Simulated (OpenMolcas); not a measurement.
Run report: Ni³⁺, multiconfigurational calculation

- system: Ni³⁺.
- method: state-averaged MS-CASPT2, IPEA shift 0.75, real shift 0.15 hartree, closed shells 2s 2p 3s 3p correlated, active space 7 electrons in the shell 3d, basis ANO-RCC-VDZ, DKH2 scalar Hamiltonian, spin-orbit coupling by RASSI with atomic mean-field integrals (OpenMolcas)

**Input**
```
&GATEWAY
Coord
1

Ni 0.0 0.0 0.0
Basis=ANO-RCC-VDZ
Group=XYZ
NoMove
AngMom=0.0 0.0 0.0
AMFI
&SEWARD
&RASSCF
FileOrb=start.orb
Symmetry=1
Spin=4
nActEl=7 0 0
Inactive=3 6
Ras2=5 0
CIRoot=10 10 1
SDav=10
CIMx=300
Iter=120 100
PrWF=0.3
OrbListing=Nothing
MaxOrb=0
Atom
>>> COPY $Project.JobIph JOB001
&RASSCF
FileOrb=start.orb
Symmetry=1
Spin=2
nActEl=7 0 0
Inactive=3 6
Ras2=5 0
CIRoot=40 40 1
SDav=40
CIMx=300
Iter=120 100
PrWF=0.3
OrbListing=Nothing
MaxOrb=0
Atom
CIOnly
>>> COPY $Project.JobIph JOB002
&RASSI
NrOfJobIphs=2 10 40
1 2 3 4 5 6 7 8 9 10
1 2 3 4 5 6 7 8 9 10 11 12 13 14 15 16 17 18 19 20 21 22 23 24 25 26 27
28 29 30 31 32 33 34 35 36 37 38 39 40
IphNames
JOB001
JOB002
EJob
SpinOrbit
DIPRint=1.0
SOCoupling=1000.0
Subsets=2
MEES
Property=10
'ANGMOM' 1 'ANGMOM' 2 'ANGMOM' 3 'MLTPL  1' 1 'MLTPL  1' 2 'MLTPL  1' 3
'AMFI' 1 'AMFI' 2 'AMFI' 3 'MLTPL  2' 6
SOProperty=3
'ANGMOM' 1 'ANGMOM' 2 'ANGMOM' 3
>>> COPY JOB001 $Project.JobIph
&CASPT2
Multistate=10 1 2 3 4 5 6 7 8 9 10
Frozen=1 0
IPEA=0.75
Shift=0.15
MaxIter=60
WThr=0.0 0.3 0.05
PrWF=0.5
NoMix
>>> COPY JOB002 $Project.JobIph
&CASPT2
Multistate=40 1 2 3 4 5 6 7 8 9 10 11 12 13 14 15 16 17 18 19 20 21 22
23 24 25 26 27 28 29 30 31 32 33 34 35 36 37 38 39 40
Frozen=1 0
IPEA=0.75
Shift=0.15
MaxIter=60
WThr=0.0 0.3 0.05
PrWF=0.5
NoMix
```

The file start.orb holds starting orbitals from an earlier step. A driver script formed the levels outside the program, from RASSI's spin-orbit matrix and the CASPT2 energies (for multi-state variants, the effective Hamiltonian), averaged over the components of each term or state. The log and the time are those of the CASPT2 step.

Command:
```bash
OMP_NUM_THREADS=1 MOLCAS_MEM=2252 MOLCAS_PROJECT=a pymolcas a.inp > a.log  # once for each step of the input, in one work folder
```

**The program's output (extracts)**
```
--- CASPT2 ---
Orbital specifications:
      -----------------------

      Symmetry species                           1   2
                                                ag  au
      Frozen orbitals                            1   0
      Inactive orbitals                          2   6
      Active orbitals                            5   0
      Secondary orbitals                         7   6
      Deleted orbitals                           0   0
      Number of basis functions                 15  12
Type of calculation                        MS-CASPT2
      Fock operator                              state-specific
      IPEA shift                                 0.75
      Real shift                                 0.15
      Imaginary shift                            0.00
      The input orbitals will be transformed to quasi-canonical
Reference energy:       -1516.9494403884
      E2 (Non-variational):      -0.1984219911
      Shift correction:          -0.0042806267
      E2 (Variational):          -0.2027026178
      Total energy:           -1517.1521430062
      Residual norm:              0.0000001294
      Reference weight:           0.97225
      Contributions to the CASPT2 correlation energy
      Active & Virtual Only:         -0.0728881157
      One Inactive Excited:          -0.0788771858
      Two Inactive Excited:          -0.0466566896
Reference energy:       -1516.9494403884
      E2 (Non-variational):      -0.1992122065
      Shift correction:          -0.0043335215
      E2 (Variational):          -0.2035457281
      Total energy:           -1517.1529861165
      Residual norm:              0.0000001172
      Reference weight:           0.97192
      Contributions to the CASPT2 correlation energy
      Active & Virtual Only:         -0.0733768217
      One Inactive Excited:          -0.0789078039
      Two Inactive Excited:          -0.0469275810
::    CASPT2 Root  1     Total energy:  -1517.15214301
::    CASPT2 Root  2     Total energy:  -1517.15298612
::    CASPT2 Root  3     Total energy:  -1517.15275752
::    CASPT2 Root  4     Total energy:  -1517.15251245
::    CASPT2 Root  5     Total energy:  -1517.15218101
::    CASPT2 Root  6     Total energy:  -1517.15229554
::    CASPT2 Root  7     Total energy:  -1517.15219562
::    CASPT2 Root  8     Total energy:  -1517.06864035
::    CASPT2 Root  9     Total energy:  -1517.06864032
::    CASPT2 Root 10     Total energy:  -1517.06864034
::    MS-CASPT2 Root  1     Total energy:  -1517.15329377
::    MS-CASPT2 Root  2     Total energy:  -1517.15303594
::    MS-CASPT2 Root  3     Total energy:  -1517.15266183
::    MS-CASPT2 Root  4     Total energy:  -1517.15250326
::    MS-CASPT2 Root  5     Total energy:  -1517.15212552
::    MS-CASPT2 Root  6     Total energy:  -1517.15183111
::    MS-CASPT2 Root  7     Total energy:  -1517.15163687
::    MS-CASPT2 Root  8     Total energy:  -1517.06863730
::    MS-CASPT2 Root  9     Total energy:  -1517.06863664
::    MS-CASPT2 Root 10     Total energy:  -1517.06863003
--- CASPT2 ---
Orbital specifications:
      -----------------------

      Symmetry species                           1   2
                                                ag  au
      Frozen orbitals                            1   0
      Inactive orbitals                          2   6
      Active orbitals                            5   0
      Secondary orbitals                         7   6
      Deleted orbitals                           0   0
      Number of basis functions                 15  12
Type of calculation                        MS-CASPT2
      Fock operator                              state-specific
      IPEA shift                                 0.75
      Real shift                                 0.15
      Imaginary shift                            0.00
      The input orbitals will be transformed to quasi-canonical
Reference energy:       -1516.8522551614
      E2 (Non-variational):      -0.2016829980
      Shift correction:          -0.0043417584
      E2 (Variational):          -0.2060247564
      Total energy:           -1517.0582799178
      Residual norm:              0.0000000573
      Reference weight:           0.97187
      Contributions to the CASPT2 correlation energy
      Active & Virtual Only:         -0.0733888801
      One Inactive Excited:          -0.0800413402
      Two Inactive Excited:          -0.0482527778
Reference energy:       -1516.8522551614
      E2 (Non-variational):      -0.2017707657
      Shift correction:          -0.0043460081
      E2 (Variational):          -0.2061167738
      Total energy:           -1517.0583719352
      Residual norm:              0.0000000575
      Reference weight:           0.97184
      Contributions to the CASPT2 correlation energy
      Active & Virtual Only:         -0.0733926328
      One Inactive Excited:          -0.0800739032
      Two Inactive Excited:          -0.0483042297
::    CASPT2 Root  1     Total energy:  -1517.05827992
::    CASPT2 Root  2     Total energy:  -1517.05837194
::    CASPT2 Root  3     Total energy:  -1517.05835494
::    CASPT2 Root  4     Total energy:  -1517.05822120
::    CASPT2 Root  5     Total energy:  -1517.05837700
::    CASPT2 Root  6     Total energy:  -1517.05835302
::    CASPT2 Root  7     Total energy:  -1517.05825711
::    CASPT2 Root  8     Total energy:  -1517.05826649
::    CASPT2 Root  9     Total energy:  -1517.05824656
::    CASPT2 Root 10     Total energy:  -1517.03146072
::    CASPT2 Root 11     Total energy:  -1517.02694952
::    CASPT2 Root 12     Total energy:  -1517.02573866
::    CASPT2 Root 13     Total energy:  -1517.02665859
::    CASPT2 Root 14     Total energy:  -1517.02768169
::    CASPT2 Root 15     Total energy:  -1517.02419034
::    CASPT2 Root 16     Total energy:  -1517.02195364
::    CASPT2 Root 17     Total energy:  -1517.02235543
::    CASPT2 Root 18     Total energy:  -1517.02978036
::    CASPT2 Root 19     Total energy:  -1517.02967468
::    CASPT2 Root 20     Total energy:  -1517.02568784
::    CASPT2 Root 21     Total energy:  -1517.02116824
::    CASPT2 Root 22     Total energy:  -1517.02580876
::    CASPT2 Root 23     Total energy:  -1517.02164589
::    CASPT2 Root 24     Total energy:  -1517.03265202
::    CASPT2 Root 25     Total energy:  -1517.03246377
::    CASPT2 Root 26     Total energy:  -1517.03259817
::    CASPT2 Root 27     Total energy:  -1517.03248834
::    CASPT2 Root 28     Total energy:  -1517.03239109
::    CASPT2 Root 29     Total energy:  -1516.94353124
::    CASPT2 Root 30     Total energy:  -1516.94349850
```

**Spin-orbit levels, grouped by J and assigned (the lowest 15)**

```
Configuration   Level  E (cm⁻¹)  LS purity (%)  Landé g
          3d⁷   ⁴F₉/₂         0            100    1.333
          3d⁷   ⁴F₇/₂     1,221            100    1.238
          3d⁷   ⁴F₅/₂     2,102            100    1.029
          3d⁷   ⁴F₃/₂     2,700            100    0.400
          3d⁷   ⁴P₅/₂    19,170             99    1.599
          3d⁷   ⁴P₃/₂    19,340             88    1.687
          3d⁷   ⁴P₁/₂    20,070             95    2.580
          3d⁷   ²G₉/₂    21,340             98    1.109
          3d⁷   ²G₇/₂    22,480            100    0.889
          3d⁷   ²P₃/₂    23,750             78    1.321
          3d⁷   ²P₁/₂    24,760             95    0.757
          3d⁷   ²D₅/₂    27,030             99    1.203
          3d⁷   ²D₃/₂    28,910             89    0.858
          3d⁷  ²H₁₁/₂    30,020            100    1.091
          3d⁷   ²H₉/₂    31,050             98    0.912
```

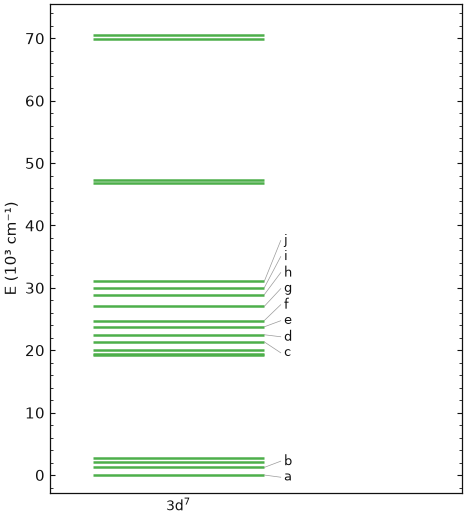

Fig. 1: The lowest computed levels of Ni³⁺, 10 of them lettered. a: 3d⁷ ⁴F₉/₂ at 0; b: 3d⁷ ⁴F₇/₂ at 1,220 cm⁻¹; c: 3d⁷ ²G₉/₂ at 21,300 cm⁻¹; d: 3d⁷ ²G₇/₂ at 22,500 cm⁻¹; e: 3d⁷ ²P₃/₂ at 23,800 cm⁻¹; f: 3d⁷ ²P₁/₂ at 24,800 cm⁻¹; g: 3d⁷ ²D₅/₂ at 27,000 cm⁻¹; h: 3d⁷ ²D₃/₂ at 28,900 cm⁻¹; i: 3d⁷ ²H₁₁/₂ at 30,000 cm⁻¹; j: 3d⁷ ²H₉/₂ at 31,100 cm⁻¹.

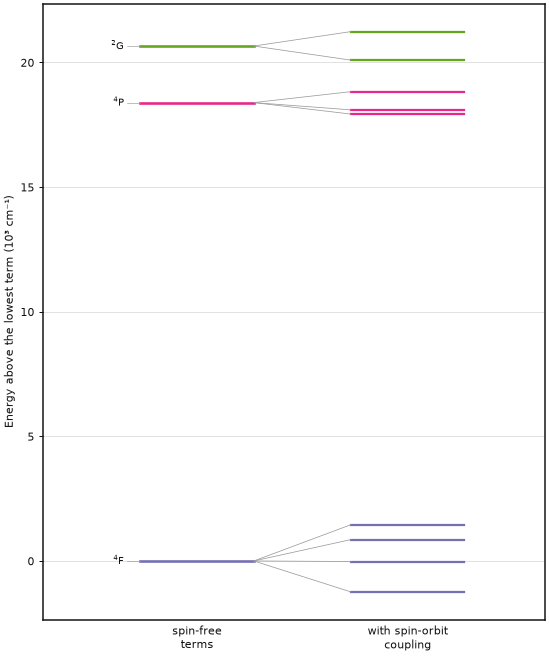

Fig. 2: Terms of Ni³⁺ without and with spin-orbit coupling; the J values are left off. ⁴F (at 0) splits over 2,700 cm⁻¹ into J = 9/2, 7/2, 5/2, 3/2 from the bottom up (inverted); ⁴P (at 18,400 cm⁻¹) splits over 901 cm⁻¹ into J = 5/2, 3/2, 1/2 from the bottom up (inverted); ²G (at 20,700 cm⁻¹) splits over 1,150 cm⁻¹ into J = 9/2, 7/2 from the bottom up (inverted). The ground level lies 1,240 cm⁻¹ below the lowest term.

**Key numbers**

| quantity | value |
| --- | --- |
| outcome | converged; degenerate states are split by up to 365 cm⁻¹ |
| lowest level | 3d⁷ ⁴F₉/₂ |
| first excited level | 3d⁷ ⁴F₇/₂, 1,221 cm⁻¹ (measured: 1,190) |
| energy of the lowest spin-free term | −1517.15244 hartree |
| energy of the lowest spin-orbit level | −1517.15811 hartree |
| CASPT2 correlation energy | −0.2030 hartree |
| largest spread among components of a term | 364.6 cm⁻¹ |
| lowest reference weight | 0.966 |
| hardware | 1 thread of Arm Neoverse V1, 24 GiB of memory available, shared host |
| wall time | 5.7 s |

**Remarks**

The components of ⁴F, which symmetry makes degenerate, are split by 365 cm⁻¹ in CASPT2, and those of 6 more by over 50 cm⁻¹. This is an artefact; the levels of such states rest on averages and are uncertain by about as much. To bear in mind: small basis contracted for the neutral atom, rough for a high charge; only configurations of the active space are included.
